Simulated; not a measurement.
## Single-point calculation of Ta$_{27}$N$_{26}$F (part 1 of 2)

System: Ta$_{27}$N$_{26}$F (defect cell, 54 atoms in the cell).
Method: DFT PBE, scalar-relativistic, plane waves, PAW, spin-polarised.

The structure derives from an entry of the Crystallography Open Database.

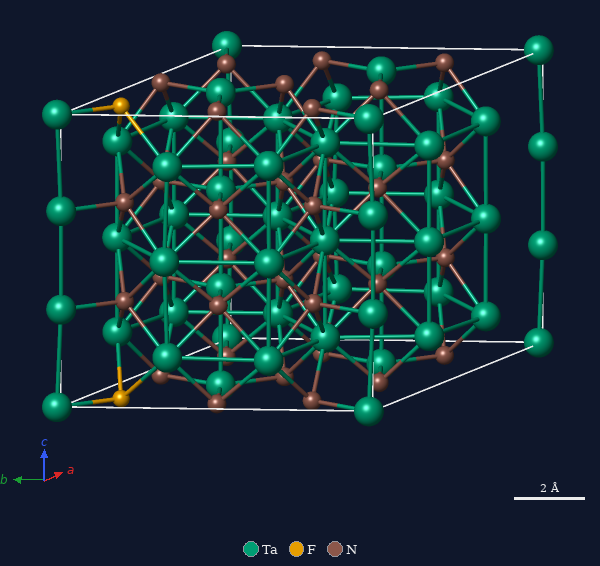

**Figure 1.** The input geometry (ball-and-stick view of the cell of the calculation, seen at an oblique angle).

### Summary

```csv
quantity,value
outcome,converged
electrons treated,488
free energy,−279020.9201 eV
Fermi energy,19.902 eV
gap on the k-point mesh,none (metallic)
net moment of the cell,0.00 μB
integrated absolute moment,0.00 μB
largest force (length of the vector),0.007 eV/Å
hardware,"8 threads of Arm Neoverse N1, 98 GiB of memory available, shared host"
wall time,27 min (CPU time 3.6 h)
peak memory,8.1 GiB
```

### Remarks

Spin–orbit coupling is left out, which matters for Ta.

### Input
```yaml
crystal:
  lattice:
    - [7.794, 4.499868, 0.0]
    - [-7.794, 4.499868, 0.0]
    - [0.0, 0.0, 8.733]
  atoms:
    - { symbol: Ta, position: [0.33402337, 0.333537845, 0.1672840556] }
    - { symbol: Ta, position: [0.3333633029, 0.334862389, 0.5004853393] }
    - { symbol: Ta, position: [0.3340049605, 0.3335361028, 0.8336890026] }
    - { symbol: Ta, position: [0.6673329916, 0.0004497091, 0.1670485341] }
    - { symbol: Ta, position: [0.6687828179, 0.0005387517, 0.5004840678] }
    - { symbol: Ta, position: [0.6673144366, 0.0004413849, 0.8339223833] }
    - { symbol: Ta, position: [-0.0060938329, 0.65469378, 0.1744642456] }
    - { symbol: Ta, position: [0.0004489959, 0.6679022225, 0.5004883823] }
    - { symbol: Ta, position: [-0.0061243729, 0.6546704638, 0.8265076908] }
    - { symbol: Ta, position: [0.3458602777, 1.0066692475, 0.17447965] }
    - { symbol: Ta, position: [0.3326571842, 1.0001135531, 0.5004832485] }
    - { symbol: Ta, position: [0.345874536, 1.0066851396, 0.8264808466] }
    - { symbol: Ta, position: [0.6670686555, 0.6666002535, 0.1672825973] }
    - { symbol: Ta, position: [0.6657147947, 0.6672319209, 0.5004851613] }
    - { symbol: Ta, position: [0.6670515632, 0.6665868404, 0.8336893633] }
    - { symbol: Ta, position: [0.0001630158, 0.3332526217, 0.1670466972] }
    - { symbol: Ta, position: [5.71831e-05, 0.3317848315, 0.5004838079] }
    - { symbol: Ta, position: [0.0001418861, 0.3332391126, 0.833924642] }
    - { symbol: Ta, position: [-0.0072588935, 0.0078406043, 0.0004836158] }
    - { symbol: Ta, position: [0.0013658808, -0.0007836612, 0.3321657438] }
    - { symbol: Ta, position: [0.0013493383, -0.000780517, 0.6687914455] }
    - { symbol: Ta, position: [0.332589185, 0.6679866383, 0.0004864761] }
    - { symbol: Ta, position: [0.3331139708, 0.6674677838, 0.3338339946] }
    - { symbol: Ta, position: [0.3331027747, 0.6674574709, 0.6671396389] }
    - { symbol: Ta, position: [0.6660310935, 0.3345630667, 0.0004830899] }
    - { symbol: Ta, position: [0.6670723296, 0.3335428161, 0.3344372219] }
    - { symbol: Ta, position: [0.6670630073, 0.3335314125, 0.6665321438] }
    - { symbol: F, position: [0.1260113788, 0.8749327339, 0.0003417281] }
    - { symbol: "N", position: [0.1331520996, 0.867407529, 0.3316560897] }
    - { symbol: "N", position: [0.1331458013, 0.8674214269, 0.6693326421] }
    - { symbol: "N", position: [0.4647909313, 0.5358046634, 0.0004881279] }
    - { symbol: "N", position: [0.4640133951, 0.5365791087, 0.3330575594] }
    - { symbol: "N", position: [0.4640104125, 0.5365780452, 0.6679136851] }
    - { symbol: "N", position: [0.7969608324, 0.2036073038, 0.000488872] }
    - { symbol: "N", position: [0.7986066554, 0.2019912887, 0.3338190999] }
    - { symbol: "N", position: [0.7986024245, 0.2019804696, 0.6671489527] }
    - { symbol: "N", position: [0.4012611886, 0.1975260605, 0.0004807148] }
    - { symbol: "N", position: [0.4053904829, 0.2047957007, 0.3364660453] }
    - { symbol: "N", position: [0.4053905877, 0.2047954404, 0.6645091256] }
    - { symbol: "N", position: [0.7354575738, 0.8696208527, 0.0004794186] }
    - { symbol: "N", position: [0.7391789002, 0.8689840323, 0.3336218677] }
    - { symbol: "N", position: [0.7391756853, 0.8689864849, 0.6673552648] }
    - { symbol: "N", position: [0.0697104132, 0.5371434022, 0.0004795916] }
    - { symbol: "N", position: [0.0698854773, 0.532616824, 0.3367806721] }
    - { symbol: "N", position: [0.0698766467, 0.5326134573, 0.6641959708] }
    - { symbol: "N", position: [0.1309791667, 0.265123214, 0.0004880106] }
    - { symbol: "N", position: [0.1316143174, 0.2613874266, 0.3336169231] }
    - { symbol: "N", position: [0.1316090425, 0.2613904669, 0.6673524585] }
    - { symbol: "N", position: [0.4633883083, 0.9308623174, 0.0004864063] }
    - { symbol: "N", position: [0.4679504328, 0.9307025998, 0.3367657087] }
    - { symbol: "N", position: [0.4679427294, 0.9306935943, 0.6641979787] }
    - { symbol: "N", position: [0.8030801449, 0.599353937, 0.000489613] }
    - { symbol: "N", position: [0.795786603, 0.5952229615, 0.3364638397] }
    - { symbol: "N", position: [0.7957820423, 0.5952180126, 0.6645112314] }
magnetization:
  spin_polarized: true
basis:
  ecutwfc: 420
  fft_grid_basis: typed
kpoints:
  mp_grid: { grid: [3, 3, 2] }
hamiltonian:
  xc: pbe
  pseudopotentials: { kind: paw }
scf:
  occupations: { method: gaussian, width: 0.05 }
  n_extra_bands: 20
output:
  forces: true
  stress: false
  eigenvalues: true
  bader: false
  write_density: false
  volumetric_format: npy
  populations: true
  band_densities:
    - { e_range: [-0.25, 0.25] }
    - { e_range: [-1.2, 0.0] }
    - { e_range: [0.0, 1.2] }
  dos:
    e_range: [-30, 8]
    de: 0.02
    method: { smearing: { sigma: 0.03, scheme: gaussian } }
    projected: { site_lists: { F: [F], "N": ["N"], Ta: [Ta] } }
checkpoint:
  read: start.run
  write: ck
  compress: false
  write_wavefunctions: false
  write_every: 100000
```

Launched with:
```bash
dft run input.yaml --threads 8 --pin off --max-ram 16384MiB --backend cpu --events-out ev --progress --plain --runs-dir out
```

### What the program printed
```
Warning: checkpoint.read: spin seed differs: saved 55f4d6a6e19a…, current fabeab18c3a5…; the loaded state replaces the seed-built initial guess (but the starting_ns of a DFT+U solve that opens without the state's occupation matrices), so the run may converge into the producing seed's basin, or, where the symmetry group that follows from this deck's starting moments and starting_ns does not hold the saved magnetisation, lose that magnetisation at its first build. Where atoms have moved since the state was saved, this difference can also decide whether moments are moved with them. A self-consistent run of this deck without the state starts from its starting moments and, under a DFT+U term, its starting_ns
scf.n_extra_bands = 20 over 244 filled bands (N_el = 488.0): the run solves 264 bands
Engine: dft, aarch64-unknown-linux-gnu
Pseudopotentials: kind: paw
Pseudopotential: Ta, paw, valence charge 13, recommended cutoff 420 eV (normal), Ta.paw
Pseudopotential: F, paw, valence charge 7, recommended cutoff 420 eV (normal), F.paw
Pseudopotential: N, paw, valence charge 5, recommended cutoff 420 eV (normal), N.paw
Functional definition: PBE
  parameter kappa = 0.804
  parameter beta = 0.06672455060314922
  exchange = pbe_x(kappa = kappa, mu = beta*pi^2/3)
  correlation = pbe_c(beta = beta)
Crystal: 54 atoms, lattice volume = 612.567 Å³
Basis set: ecut = 420 eV, 11897 PW (Γ), exchange–correlation on 128×128×120 points (8 copies of the dense FFT grid, shifted against one another)
Bands: 264, of which v1, the nominal top of the filled ones, is band 244 counted from 1 (243 counted from 0)
Symmetry: 1 space group operations
Space group: P1 (ITA 1), of the structure as read, at distance tolerance 8.5e-5 Å
k-points: 10 of 18 (time reversal used)
Non-local potential: Ta, projectors of the file, l = 0: 3, l = 1: 2, l = 2: 2, l = 3: 1
Non-local potential: F, projectors of the file, l = 0: 2, l = 1: 2, l = 2: 1
Non-local potential: N, projectors of the file, l = 0: 2, l = 1: 2, l = 2: 1
PAW form: soft (Blöchl's): semilocal exchange-correlation on the pseudo side does not see the compensation charge
PAW one-centre angular grid: Ta, 590 points (default); XC on 64 Gauss nodes
PAW one-centre angular grid: F, 110 points (default); XC on 64 Gauss nodes
PAW one-centre angular grid: N, 110 points (default); XC on 64 Gauss nodes
Initial density: read from a saved state, or passed on in memory by an earlier SCF of this step, an earlier step, the calling program or the single point that the run made first
Stability of the state it starts from, as read at its close in the collinear treatment: not read negative (Ritz values of 1 − χ₀K, real part plus size of imaginary part, from 0.24 to 1.1, by its mixing steps under no symmetry); its run was given moments
Initial wavefunctions: pseudopotential atomic-orbital guess
Functional: x = pbe(κ = 0.804, μ = 0.2195149727645171), c = pbe(β = 0.06672455060314922)
iter 1 solved again at ethr=4.14e-8 eV; its pass at ethr=3.10e-3 eV (dr2=2.02e-4 eV) is discarded
SCF iter   1: F=—  HF=-279020.919348 eV  |F-HF|=—  |Δ(HF+E_count)|=         —  Δρ=4.28e-7 (↑4.28e-7 ↓3.62e-7)  dr2=5.08e-9  dr2_m=3.95e-10  M=-0.000 μB ∫|m|=0.001 μB  β_m=0.30  ethr=4.14e-8  ⟨swp⟩=4.2  Hψ=39490  notcnv=0
eigensolver tolerance schedule: the retry pair's looser diagonalisation over-reported the residual by 39781.41 of it (diagonalisation noise at 1.13 of the residual, at the tolerance the schedule requests for it); recorded, not acted on — ethr = c·dr2/N_el stays at c = 1.0e-1
preconditioner: auto → Kerker (q_TF=auto, 2.627 Å⁻¹)  [metal: Δε(μ)=0.012 eV  Ē_g=8.608 eV  σ=0.050 eV  W_gap=0.14  n_scr=198 (ndim 8)  ℏωp=24.7 eV  f_vac=0.000  D(μ)=11.45/eV (n_scr^D=70)]
spin=Collinear: Kerker preconditioning applied to the charge; magnetization (m = ρ↑ − ρ↓) channel mixes plain (no charge-response kernel on spin).
SCF iter   2: F=—  HF=-279020.920080 eV  |F-HF|=—  |Δ(HF+E_count)|=   7.32e-4  Δρ=3.08e-7 (↑3.04e-7 ↓3.08e-7)  dr2=2.23e-9  dr2_m=3.69e-10  M=-0.000 μB ∫|m|=0.001 μB  β_m=0.48  ethr=1.04e-12  ⟨swp⟩=9.1  Hψ=19657  notcnv=0
SCF iter   3: F=-279020.920080 eV  HF=-279020.920080 eV  |F-HF|=5.82e-11  |Δ(HF+E_count)|=  2.91e-10  Δρ=2.56e-7 (↑2.56e-7 ↓2.27e-7)  dr2=2.91e-10  dr2_m=3.08e-10  M=-0.000 μB ∫|m|=0.000 μB  ethr=1.00e-12  ⟨swp⟩=1.0  Hψ=12828  notcnv=0
SCF 1 converged in 3 iterations: F = -279020.920080 eV  dr2 = 2.91e-10
  greatest PAW one-centre occupation: 1.000 electrons in one spin orbital (limit 2), on the Ta atom at site 25 (counted from 0), in its partial waves of l = 0
NSCF: frozen V_eff on 10 k-points
SCF converged after 3 iterations
Magnetization: -0.0004 μB (243.9998 up, 244.0002 down)
Absolute magnetization: 0.0005 μB (∫|ρ↑−ρ↓|, with the PAW one-centre terms)
Spin contamination: 0.0000 ħ² per cell (⟨S²⟩ above its minimum at these occupations)
Per-site moments (μB) at R_I (Å): [(-1.192976116549092e-6, 0.8910191116691337), (-1.0322439680557279e-6, 0.8848029326542062), (-1.1927792506132217e-6, 0.8910317347278413), (-1.5454515139087216e-6, 0.8847245036729336), (2.345939138390674e-7, 0.8818299847081276), (-1.5233900385186207e-6, 0.8847122089561414), (-2.92577169543094e-5, 0.8687232698241362), (-3.1712579153436626e-7, 0.8911839518203178), (-2.9021753189532596e-5, 0.8687083923640043), (-2.8923145210814802e-5, 0.8686556357394078), (-2.918929070472748e-7, 0.8911930828799596), (-2.8691030103354725e-5, 0.8686462507552891), (-1.197298637220358e-6, 0.8910662267234897), (-1.0520863614527482e-6, 0.8847821582253881), (-1.198287086059132e-6, 0.8910323882855702), (-1.5255142341086381e-6, 0.8846764268017042), (2.1918111582871406e-7, 0.8817960463995705), (-1.5063333725187315e-6, 0.8847140382113577), (-9.513261604759816e-6, 0.8279368768316003), (-9.93734744585776e-7, 0.8429085417299708), (-1.011753930059143e-6, 0.8429077825622463), (-2.3784494020437702e-6, 0.8451552067423798), (-4.009552602259373e-6, 0.8416599320143803), (-3.987809193689306e-6, 0.8416565744253063), (-6.3693519282553276e-6, 0.8419684370678906), (-9.979777132588335e-7, 0.8413768972235135), (-1.011180681324964e-6, 0.8413510634413356), (-1.6129064165202402e-5, 0.8557698002651508), (3.760503432328942e-7, 0.8474665965828698), (3.8972341287612685e-7, 0.8474652112807972), (-2.2146391999763058e-6, 0.8500002740641276), (-5.058654491685314e-7, 0.8416599320143803), (-5.003260017650119e-7, 0.8416565744253063), (-1.8289740706240327e-7, 0.8419684370678906), (1.6177473523546793e-7, 0.8458305267519752), (1.683685619259095e-7, 0.8458450037265796), (1.6542030136188175e-6, 0.8514170376611107), (-1.5598589727071543e-6, 0.8413813299012295), (-1.5461106792106984e-6, 0.8413510634413356), (2.7586674073463186e-7, 0.8279368768316003), (-2.785473505777884e-7, 0.8429600810549953), (-2.7455513225537595e-7, 0.8429166864838147), (-1.5923119636326819e-7, 0.845164721603486), (3.0457766208073307e-7, 0.8464380499914084), (3.075936993383536e-7, 0.8464300068580621), (2.8527430700709307e-7, 0.8279369076682382), (-2.778387168014969e-7, 0.8429085417299708), (-2.73126131464571e-7, 0.8429077825622463), (-1.6594814672215562e-7, 0.8451552067423798), (3.0518174431927087e-7, 0.846456770994155), (3.083430656516802e-7, 0.8464615702282312), (1.6892163007827507e-6, 0.8514845460313183), (-1.5612370396385294e-6, 0.8413768972235135), (-1.5488215801061515e-6, 0.8413974160661227)]
Free energy (F): -279020.920080 eV
Harris-Foulkes:  -279020.920080 eV  (|F-HF|=5.82e-11)
Internal energy: -279020.905762 eV  (E = F + TS)
E sigma→0 (E₀):  -279020.912921 eV
Entropy (-TS):   -0.014319 eV (-0.265 meV/atom)
Fermi energy:    19.901662 eV
--- Per-component energies (eV) ---
  E_band       = -1969.727031
  E_kinetic    = 13577.672859
  E_local      = -18615.862908  (includes V_loc(G=0)·N_el)
  E_nonlocal   = 1652.449612
  E_hartree    = 6347.984545
  E_xc         = -7575.173754
  E_vxc        = -7645.450340  (∫ρ·V_xc dr)
  E_paw        = -230232.819328  (= ΣΔE_a)
  E_vpaw       = -3634.514923  (= ΣTr[D̂ρ^β])
  E_aug_tail   = 0.009668  (compensation charges beyond the density's cutoff)
  E_ewald      = -44175.166457
  E_smearing   = -0.014319  (= −TS)
  E_closure    = 0.000000  (closes the sum)
  Σ components = -279020.920080   (vs F -279020.920080, Δ=0.00e0)
--- Forces (eV/Å), atoms counted from 1 ---
  atom   1  Ta    -0.00198029    -0.00188931    -0.00100143
  atom   2  Ta    -0.00134063    -0.00155418     0.00001980
  atom   3  Ta    -0.00051014    -0.00032794     0.00061782
  atom   4  Ta     0.00020340    -0.00081376    -0.00064658
  atom   5  Ta     0.00204499     0.00099647    -0.00017750
  atom   6  Ta     0.00146211     0.00096938     0.00051907
  atom   7  Ta     0.00304186     0.00261041    -0.00187040
  atom   8  Ta    -0.00094572    -0.00065171     0.00012194
  atom   9  Ta     0.00346672     0.00353129     0.00091285
  atom  10  Ta     0.00274879    -0.00221659    -0.00305331
  atom  11  Ta    -0.00091813     0.00143636     0.00050227
  atom  12  Ta     0.00308241    -0.00180178     0.00385113
  atom  13  Ta    -0.00094241    -0.00046438    -0.00020744
  atom  14  Ta    -0.00154013     0.00221796     0.00031752
  atom  15  Ta    -0.00095614     0.00123707     0.00029526
  atom  16  Ta    -0.00021025    -0.00190815    -0.00008054
  atom  17  Ta     0.00054403    -0.00110285     0.00021207
  atom  18  Ta     0.00079591    -0.00007685     0.00003323
  atom  19  Ta    -0.00140928     0.00026788    -0.00067744
  atom  20  Ta    -0.00146952    -0.00095120     0.00207459
  atom  21  Ta    -0.00097533     0.00067884    -0.00232316
  atom  22  Ta    -0.00692679    -0.00024448    -0.00009716
  atom  23  Ta    -0.00162433    -0.00051378     0.00217841
  atom  24  Ta    -0.00195414     0.00074367    -0.00205696
  atom  25  Ta    -0.00378507     0.00031830     0.00002522
  atom  26  Ta     0.00103655    -0.00053080     0.00048122
  atom  27  Ta     0.00119603     0.00166142    -0.00053667
  atom  28  F     -0.00488692    -0.00280957     0.00163431
  atom  29  N     -0.00161017     0.00001580    -0.00058879
  atom  30  N     -0.00130999    -0.00129630     0.00084135
  atom  31  N      0.00600816     0.00035337     0.00006521
  atom  32  N      0.00094583    -0.00018123    -0.00252434
  atom  33  N      0.00082116    -0.00080840     0.00232199
  atom  34  N      0.00051293     0.00139046    -0.00007649
  atom  35  N      0.00032040    -0.00020261     0.00045282
  atom  36  N     -0.00059994    -0.00019284    -0.00046637
  atom  37  N     -0.00227821     0.00542748     0.00061686
  atom  38  N     -0.00047332    -0.00005172    -0.00040903
  atom  39  N     -0.00124551    -0.00073849    -0.00042224
  atom  40  N      0.00070982    -0.00076112     0.00070083
  atom  41  N      0.00017643     0.00184431    -0.00092529
  atom  42  N      0.00025038     0.00028274     0.00006168
  atom  43  N      0.00045720     0.00455301     0.00088542
  atom  44  N      0.00141375     0.00009871     0.00103675
  atom  45  N      0.00189829    -0.00029936    -0.00176785
  atom  46  N      0.00104847     0.00008736    -0.00013930
  atom  47  N     -0.00077143    -0.00045891    -0.00044111
  atom  48  N     -0.00055053    -0.00100700     0.00034634
  atom  49  N      0.00376436    -0.00234142     0.00000895
  atom  50  N      0.00206574     0.00019059     0.00183754
  atom  51  N      0.00196850     0.00038086    -0.00189184
  atom  52  N     -0.00206001    -0.00522809    -0.00005415
  atom  53  N      0.00068769     0.00046838     0.00002759
  atom  54  N      0.00062736    -0.00033737    -0.00056473
```
